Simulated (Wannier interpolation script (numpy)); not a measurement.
# CaTl: spin Hall effect against filling

CaTl (space group Pm3̄m, No. 221), with a = 3.847 Å. Bands with spin–orbit coupling from PBE in the unnamed code were turned into Wannier functions on 4 × 4 × 4 k-points and interpolated to 80 × 80 × 80 for the sum, with Fermi occupations at 300 K. Here σ^z_xy means spin along z carried along x by a field along y, in units of (ħ/e) S/cm; papers that use ħ/2e print twice the number. In this cubic crystal one number holds for every such set of perpendicular axes, up to the sign.

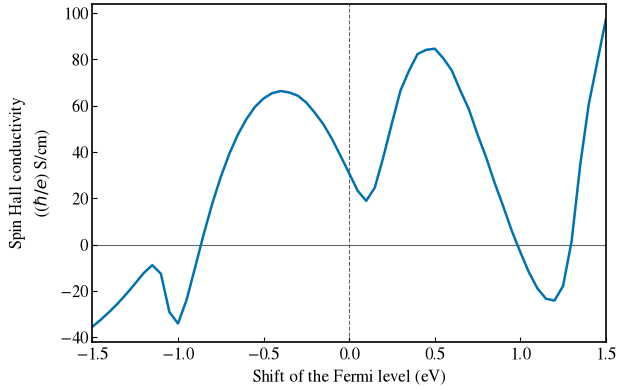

The spin Hall conductivity of the neutral crystal, at zero shift, is 31 (ħ/e) S/cm. A shift by up to 0.1 eV either way takes it anywhere between 19 and 46 (ħ/e) S/cm. The curve crosses zero at about −0.85, +1.00 and +1.30 eV. The curve lies farthest from zero at +1.50 eV, the edge of the range, with 97 (ħ/e) S/cm. Other potentials or Wannier functions can move such values by a tenth or more. Small kinks in the curve can come from the finite mesh. The bands are held fixed while the Fermi level moves. What impurities add to the effect isn't part of this sum.

Values given without a source come from calculations.

Measured cost: 13 s on 4 threads of AMD EPYC 9R14 (Zen 4), shared host (Wannier interpolation script, sums over meshes up to 80×80×80, PBE, spin-orbit, CaTl, 2 atoms, k-mesh 4×4×4, cutoff 420 eV). The earlier runs whose files it reads are not counted.
